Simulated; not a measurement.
# Geometry relaxation, with input and output: Al₁₄BiP₁₆ (part 1 of 4)

- system: Al₁₄BiP₁₆ (defect cell, 31 atoms in the cell)
- method: DFT PBEsol, scalar-relativistic, plane waves, PAW, spin-polarised

The structure derives from a Materials Project entry. It belongs to a series of runs on one base structure; here: Bi on a Al site beside a Al vacancy, charge +0, atoms relaxed.

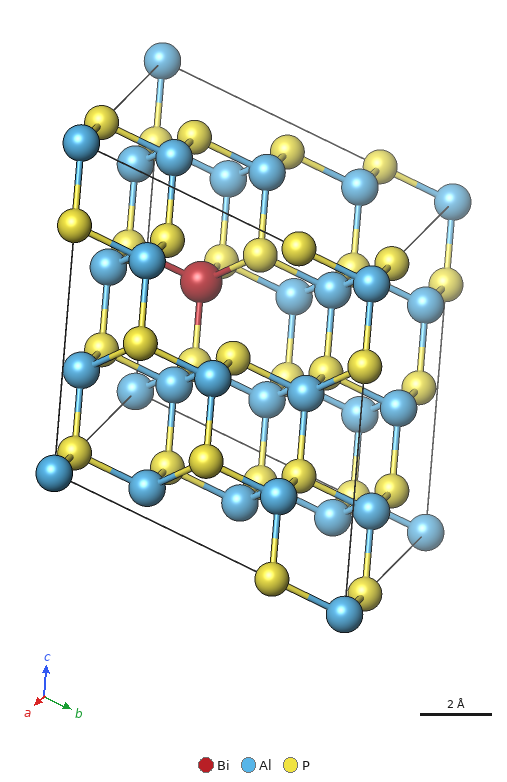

The starting structure (ball-and-stick view of the cell of the calculation, seen slightly off an axis). An atom can appear more than once, as a periodic image.

### Input
```yaml
crystal:
  lattice:
    - [5.4711284521, -5.4711284521, -5.4711284521]
    - [-5.4711284521, -5.4711284521, 5.4711284521]
    - [-5.4711284521, 5.4711284521, -5.4711284521]
  atoms:
    - { symbol: Bi, position: [0.25, 0.25, 0.5], spin: 1.0 }
    - { symbol: Al, position: [0.25, 0.5, 0.25] }
    - { symbol: Al, position: [0.25, 0.75, 0.0] }
    - { symbol: Al, position: [0.0, 0.25, 0.75] }
    - { symbol: Al, position: [0.25, 0.0, 0.75] }
    - { symbol: Al, position: [0.0, 0.5, 0.5] }
    - { symbol: Al, position: [0.0, 0.75, 0.25] }
    - { symbol: Al, position: [0.75, 0.25, 0.0] }
    - { symbol: Al, position: [1.0, 1.0, 1.0] }
    - { symbol: Al, position: [0.75, 0.75, 0.5] }
    - { symbol: Al, position: [0.5, 0.25, 0.25] }
    - { symbol: Al, position: [0.75, 0.0, 0.25] }
    - { symbol: Al, position: [0.5, 0.5, 0.0] }
    - { symbol: Al, position: [0.5, 0.75, 0.75] }
    - { symbol: Al, position: [0.5, 0.0, 0.5] }
    - { symbol: P, position: [0.0, 0.25, 0.5] }
    - { symbol: P, position: [1.0, 0.5, 0.25] }
    - { symbol: P, position: [1.0, 0.75, 1.0] }
    - { symbol: P, position: [0.75, 0.25, 0.75] }
    - { symbol: P, position: [1.0, 1.0, 0.75] }
    - { symbol: P, position: [0.75, 0.5, 0.5] }
    - { symbol: P, position: [0.75, 0.75, 0.25] }
    - { symbol: P, position: [0.5, 0.25, 0.0] }
    - { symbol: P, position: [0.75, 1.0, 1.0] }
    - { symbol: P, position: [0.5, 0.5, 0.75] }
    - { symbol: P, position: [0.5, 0.75, 0.5] }
    - { symbol: P, position: [0.25, 0.25, 0.25] }
    - { symbol: P, position: [0.5, 0.0, 0.25] }
    - { symbol: P, position: [0.25, 0.5, 1.0] }
    - { symbol: P, position: [0.25, 0.75, 0.75] }
    - { symbol: P, position: [0.25, 0.0, 0.5] }
basis:
  ecutwfc: 420
  xc_grid: 2
kpoints:
  mp_grid: { grid: [2, 2, 2], shift: [0.5, 0.5, 0.5] }
hamiltonian:
  xc: pbesol
scf:
  occupations: { method: gaussian, width: 0.02 }
output:
  forces: true
  stress: false
  eigenvalues: true
  populations: true
  write_density: true
  write_potential: true
  elf: true
  volumetric_format: npy
magnetization:
  spin_polarized: true
relax:
  adjacent_minimum: "off"
  f_tol: 0.02
  max_steps: 60
```

Launch command:
```bash
dft run input.yaml --threads 4 --pin off --max-ram 10240MiB --backend cpu --events-out ev --progress --plain --runs-dir out
```

### What the program printed
```
Engine: dft, x86_64-unknown-linux-gnu
Pseudopotentials: kind: paw
Pseudopotential: Bi, paw, valence charge 15, recommended cutoff 420 eV (normal), Bi.paw
Pseudopotential: Al, paw, valence charge 3, recommended cutoff 420 eV (normal), Al.paw
Pseudopotential: P, paw, valence charge 5, recommended cutoff 420 eV (normal), P.paw
Functional definition: PBEsol
  exchange = pbesol_x
  correlation = pbesol_c
Crystal: 31 atoms, lattice volume = 655.075 Å³
Basis set: ecut = 420 eV, 12839 PW (Γ), exchange–correlation on 128×128×128 points (8 copies of the dense FFT grid, shifted against one another)
Bands: 100, of which v1, the nominal top of the filled ones, is band 69 counted from 1 (68 counted from 0)
Symmetry: 2 space group operations
Space group: Cm (ITA 8), of the structure as read, at distance tolerance 8.7e-5 Å
Magnetic group: BNS 8.32 (UNI 39), of the structure as read, at distance tolerance 8.7e-5 Å
k-points: 3 of 8 (time reversal used)
Non-local potential: Bi, projectors of the file, l = 0: 2, l = 1: 2, l = 2: 2, l = 3: 2
Non-local potential: Al, projectors of the file, l = 0: 2, l = 1: 2, l = 2: 1
Non-local potential: P, projectors of the file, l = 0: 2, l = 1: 2, l = 2: 2
PAW form: soft (Blöchl's): semilocal exchange-correlation on the pseudo side does not see the compensation charge
PAW frozen core: Bi, regenerated for the run's functional, and the local potential with it (the file was generated under x = pbe(κ = 0.804, μ = 0.2195149727645171), c = pbe(β = 0.06672455060314922))
PAW frozen core: Al, regenerated for the run's functional, and the local potential with it (the file was generated under x = pbe(κ = 0.804, μ = 0.2195149727645171), c = pbe(β = 0.06672455060314922))
PAW frozen core: P, regenerated for the run's functional, and the local potential with it (the file was generated under x = pbe(κ = 0.804, μ = 0.2195149727645171), c = pbe(β = 0.06672455060314922))
PAW one-centre angular grid: Bi, 590 points (default); XC on 64 Gauss nodes
PAW one-centre angular grid: Al, 110 points (default); XC on 64 Gauss nodes
PAW one-centre angular grid: P, 110 points (default); XC on 64 Gauss nodes
Initial density: superposition of atomic densities (chi_scale 0.1, normalization cell)
Starting moments: Σ|m| = 1 μB on 1 of 31 sites
Initial wavefunctions: pseudopotential atomic-orbital guess
Functional: x = pbesol(κ = 0.804, μ = 0.12345679012345678), c = pbesol(β = 0.046)
SCF iter   1: F=—  HF=-31442.759125 eV  |F-HF|=—  |Δ(HF+E_count)|=         —  Δρ=2.48e-2 (↑2.48e-2 ↓2.30e-2)  dr2=2.08e1  dr2_m=3.83e-1  M=0.025 μB ∫|m|=0.094 μB  β_m=0.30  ethr=3.10e-3  ⟨swp⟩=8.2  Hψ=3077  notcnv=0  defer=71
preconditioner: auto → Resta (q_TF=auto, 2.102 Å⁻¹)  ε∞=4.5  [insulator: Δε(μ)=0.042 eV  Ē_g=8.690 eV  σ=0.020 eV  W_gap=0.86  n_scr=86 (ndim 8)  ℏωp=16.3 eV  f_vac=0.000  D(μ)=12.66/eV (n_scr^D=78)  ε∞_Penn≈4.5]
spin=Collinear: Resta preconditioning applied to the charge; magnetization (m = ρ↑ − ρ↓) channel mixes plain (no charge-response kernel on spin).
SCF iter   2: F=—  HF=-31439.188836 eV  |F-HF|=—  |Δ(HF+E_count)|=    3.57e0  Δρ=1.73e-2 (↑1.73e-2 ↓1.63e-2)  dr2=9.16e0  dr2_m=1.91e-1  M=0.004 μB ∫|m|=0.072 μB  β_m=0.30  ethr=3.10e-3  ⟨swp⟩=4.0  Hψ=1121  notcnv=0  defer=149
SCF iter   3: F=—  HF=-31436.582164 eV  |F-HF|=—  |Δ(HF+E_count)|=    2.61e0  Δρ=6.41e-3 (↑5.68e-3 ↓6.41e-3)  dr2=5.76e-1  dr2_m=9.44e-2  M=0.018 μB ∫|m|=0.065 μB  β_m=0.30  ethr=3.10e-3  ⟨swp⟩=5.7  Hψ=1011  notcnv=0  defer=153
SCF iter   4: F=—  HF=-31436.508256 eV  |F-HF|=—  |Δ(HF+E_count)|=   7.39e-2  Δρ=4.18e-3 (↑3.83e-3 ↓4.18e-3)  dr2=2.14e-1  dr2_m=4.73e-2  M=0.002 μB ∫|m|=0.045 μB  β_m=0.30  ethr=4.21e-4  ⟨swp⟩=3.0  Hψ=941  notcnv=0  defer=158
SCF iter   5: F=—  HF=-31436.496350 eV  |F-HF|=—  |Δ(HF+E_count)|=   1.19e-2  Δρ=2.27e-3 (↑2.27e-3 ↓2.02e-3)  dr2=3.09e-2  dr2_m=2.36e-2  M=0.003 μB ∫|m|=0.035 μB  β_m=0.30  ethr=1.56e-4  ⟨swp⟩=3.3  Hψ=886  notcnv=0  defer=160
SCF iter   6: F=—  HF=-31436.500875 eV  |F-HF|=—  |Δ(HF+E_count)|=   4.52e-3  Δρ=1.54e-3 (↑1.54e-3 ↓1.45e-3)  dr2=7.03e-3  dr2_m=1.18e-2  M=0.007 μB ∫|m|=0.029 μB  β_m=0.30  ethr=2.25e-5  ⟨swp⟩=2.7  Hψ=528  notcnv=0  defer=160
SCF iter   7: F=—  HF=-31436.505912 eV  |F-HF|=—  |Δ(HF+E_count)|=   5.04e-3  Δρ=1.02e-3 (↑1.01e-3 ↓1.02e-3)  dr2=1.32e-3  dr2_m=5.89e-3  M=0.009 μB ∫|m|=0.025 μB  β_m=0.30  ethr=5.13e-6  ⟨swp⟩=2.0  Hψ=795  notcnv=0  defer=160
Mixer restart at iter 7: flushing history
spin-set hold released at iteration 7 (site moments contracting): the magnetisation degrees of freedom join the quasi-Newton model from the next iteration; the mixer history was flushed
SCF iter   8: F=—  HF=-31436.506907 eV  |F-HF|=—  |Δ(HF+E_count)|=   9.95e-4  Δρ=7.22e-4 (↑7.12e-4 ↓7.22e-4)  dr2=5.87e-4  dr2_m=2.94e-3  M=0.009 μB ∫|m|=0.022 μB  β_m=0.64  ethr=9.66e-7  ⟨swp⟩=1.8  Hψ=494  notcnv=0  defer=160
SCF iter   9: F=—  HF=-31436.508898 eV  |F-HF|=—  |Δ(HF+E_count)|=   1.99e-3  Δρ=3.54e-4 (↑3.39e-4 ↓3.54e-4)  dr2=1.08e-2  dr2_m=4.17e-5  M=0.026 μB ∫|m|=0.028 μB  β_m=0.45  ethr=4.29e-7  ⟨swp⟩=2.5  Hψ=853  notcnv=0  defer=160
SCF iter  10: F=—  HF=-31436.508143 eV  |F-HF|=—  |Δ(HF+E_count)|=   7.55e-4  Δρ=4.38e-5 (↑4.32e-5 ↓4.38e-5)  dr2=5.15e-5  dr2_m=5.49e-6  M=0.021 μB ∫|m|=0.023 μB  β_m=0.73  ethr=4.29e-7  ⟨swp⟩=2.0  Hψ=824  notcnv=0  defer=160
SCF iter  11: F=—  HF=-31436.508178 eV  |F-HF|=—  |Δ(HF+E_count)|=   3.49e-5  Δρ=4.46e-5 (↑4.45e-5 ↓4.46e-5)  dr2=1.11e-5  dr2_m=1.08e-5  M=0.036 μB ∫|m|=0.037 μB  β_m=0.86  ethr=3.76e-8  ⟨swp⟩=2.3  Hψ=761  notcnv=0  defer=160
SCF iter  12: F=—  HF=-31436.508247 eV  |F-HF|=—  |Δ(HF+E_count)|=   6.95e-5  Δρ=8.92e-5 (↑8.08e-5 ↓8.92e-5)  dr2=3.27e-5  dr2_m=4.13e-5  M=0.071 μB ∫|m|=0.072 μB  β_m=0.93  ethr=7.30e-9  ⟨swp⟩=27.2  Hψ=7203  notcnv=0  recentre
SCF iter  13: F=-31436.508437 eV  HF=-31436.508369 eV  |F-HF|=6.84e-5  |Δ(HF+E_count)|=   1.22e-4  Δρ=1.04e-4 (↑1.04e-4 ↓1.03e-4)  dr2=3.24e-5  dr2_m=6.25e-5  M=0.102 μB ∫|m|=0.103 μB  β_m=0.55  ethr=8.09e-9  ⟨swp⟩=3.2  Hψ=1067  notcnv=0
SCF iter  14: F=-31436.508575 eV  HF=-31436.508837 eV  |F-HF|=2.62e-4  |Δ(HF+E_count)|=   4.68e-4  Δρ=2.41e-4 (↑2.28e-4 ↓2.41e-4)  dr2=8.07e-4  dr2_m=2.77e-4  M=0.203 μB ∫|m|=0.206 μB  β_m=0.56  ethr=8.09e-9  ⟨swp⟩=3.8  Hψ=1133  notcnv=0
SCF iter  15: F=-31436.508916 eV  HF=-31436.510336 eV  |F-HF|=1.42e-3  |Δ(HF+E_count)|=   1.50e-3  Δρ=5.07e-4 (↑4.29e-4 ↓5.07e-4)  dr2=3.62e-3  dr2_m=1.09e-3  M=0.393 μB ∫|m|=0.400 μB  β_m=0.53  ethr=8.09e-9  ⟨swp⟩=4.5  Hψ=1301  notcnv=0
SCF iter  16: F=-31436.531717 eV  HF=-31436.520555 eV  |F-HF|=1.12e-2  |Δ(HF+E_count)|=   1.02e-2  Δρ=1.34e-3 (↑1.34e-3 ↓1.27e-3)  dr2=5.02e-3  dr2_m=9.92e-3  M=0.963 μB ∫|m|=0.970 μB  β_m=0.41  ethr=8.09e-9  ⟨swp⟩=5.0  Hψ=1469  notcnv=0
SCF iter  17: F=-31436.528756 eV  HF=-31436.543313 eV  |F-HF|=1.46e-2  |Δ(HF+E_count)|=   2.28e-2  Δρ=5.97e-4 (↑5.26e-4 ↓5.97e-4)  dr2=1.79e-2  dr2_m=6.82e-4  M=1.000 μB ∫|m|=1.038 μB  β_m=0.77  ethr=8.09e-9  ⟨swp⟩=6.3  Hψ=1693  notcnv=0  defer=52  recentre
SCF iter  18: F=-31436.534503 eV  HF=-31436.527376 eV  |F-HF|=7.13e-3  |Δ(HF+E_count)|=   1.59e-2  Δρ=1.21e-3 (↑1.21e-3 ↓1.12e-3)  dr2=5.78e-3  dr2_m=7.76e-3  M=1.000 μB ∫|m|=1.011 μB  β_m=0.88  ethr=8.09e-9  ⟨swp⟩=5.3  Hψ=1661  notcnv=0  defer=82
SCF iter  19: F=-31436.535559 eV  HF=-31436.534845 eV  |F-HF|=7.14e-4  |Δ(HF+E_count)|=   7.47e-3  Δρ=8.97e-4 (↑8.97e-4 ↓8.08e-4)  dr2=6.31e-3  dr2_m=3.96e-3  M=1.000 μB ∫|m|=1.021 μB  β_m=0.94  ethr=8.09e-9  ⟨swp⟩=4.8  Hψ=1254  notcnv=0  defer=82
SCF iter  20: F=-31436.534107 eV  HF=-31436.520151 eV  |F-HF|=1.40e-2  |Δ(HF+E_count)|=   1.47e-2  Δρ=1.26e-3 (↑1.26e-3 ↓1.22e-3)  dr2=6.19e-4  dr2_m=9.20e-3  M=0.945 μB ∫|m|=0.952 μB  β_m=0.91  ethr=8.09e-9  ⟨swp⟩=5.0  Hψ=1505  notcnv=0  defer=83  recentre
SCF iter  21: F=-31436.541623 eV  HF=-31436.541319 eV  |F-HF|=3.04e-4  |Δ(HF+E_count)|=   2.12e-2  Δρ=2.49e-4 (↑2.49e-4 ↓1.95e-4)  dr2=1.91e-4  dr2_m=2.86e-4  M=1.000 μB ∫|m|=1.046 μB  β_m=0.97  ethr=8.09e-9  ⟨swp⟩=6.8  Hψ=1583  notcnv=0  defer=83
SCF iter  22: F=-31436.541691 eV  HF=-31436.542038 eV  |F-HF|=3.47e-4  |Δ(HF+E_count)|=   7.19e-4  Δρ=1.04e-4 (↑3.67e-5 ↓1.04e-4)  dr2=4.19e-4  dr2_m=1.09e-5  M=1.000 μB ∫|m|=1.054 μB  β_m=0.99  ethr=8.09e-9  ⟨swp⟩=4.3  Hψ=1406  notcnv=0  defer=108
SCF iter  23: F=-31436.541891 eV  HF=-31436.541985 eV  |F-HF|=9.35e-5  |Δ(HF+E_count)|=   5.37e-5  Δρ=5.74e-5 (↑3.84e-5 ↓5.74e-5)  dr2=1.19e-4  dr2_m=6.76e-6  M=1.000 μB ∫|m|=1.055 μB  β_m=0.91  ethr=8.09e-9  ⟨swp⟩=3.2  Hψ=868  notcnv=0  defer=108
SCF iter  24: F=-31436.541968 eV  HF=-31436.541973 eV  |F-HF|=4.79e-6  |Δ(HF+E_count)|=   1.19e-5  Δρ=2.21e-5 (↑2.20e-5 ↓2.21e-5)  dr2=9.70e-6  dr2_m=2.32e-6  M=1.000 μB ∫|m|=1.055 μB  β_m=0.96  ethr=7.30e-9  ⟨swp⟩=19.3  Hψ=5964  notcnv=0
SCF iter  25: F=-31436.541976 eV  HF=-31436.541976 eV  |F-HF|=5.03e-8  |Δ(HF+E_count)|=   3.05e-6  Δρ=1.61e-6 (↑1.29e-6 ↓1.61e-6)  dr2=7.88e-8  dr2_m=8.01e-9  M=1.000 μB ∫|m|=1.054 μB  ethr=7.08e-9  ⟨swp⟩=14.0  Hψ=4650  notcnv=0
at 5 of the mixer's solves, the last at iteration 16, it left a direction of its history that read negative out of its fit and stepped the other way along it
SCF 1 converged in 25 iterations: F = -31436.541976 eV  dr2 = 7.88e-8
  greatest PAW one-centre occupation: 0.988 electrons in one spin orbital (limit 2), on the Bi atom at site 0 (counted from 0), in its partial waves of l = 2
relax step   1: F+E_penalty+E_count = -31436.54197578 eV  Δ(F+E_penalty+E_count) = +0.000e0 eV  max|allowed force component| = 1.826e0 eV/Å  Δτ_max = 0.0000 Å  (25 SCF iters, dr2 threshold 1.00e-5 eV, accepted)
Initial density: handed on by an earlier stage of this run
Starting moments: Σ|m| = 1 μB on 1 of 31 sites; this step starts from the density that it was given
Initial wavefunctions: those handed on with the density
iter 1 solved again at ethr=2.03e-4 eV; its pass at ethr=3.10e-3 eV (dr2=2.78e-1 eV) is discarded
```

Cost: the PBEsol relaxation behind this (31 atoms in its input) took 5.5 min of wall time on 4 threads of Intel Xeon Platinum 8259CL (Skylake/Cascade Lake), with a peak memory of 1.8 GiB. The host was shared with other jobs. The program was a development build.
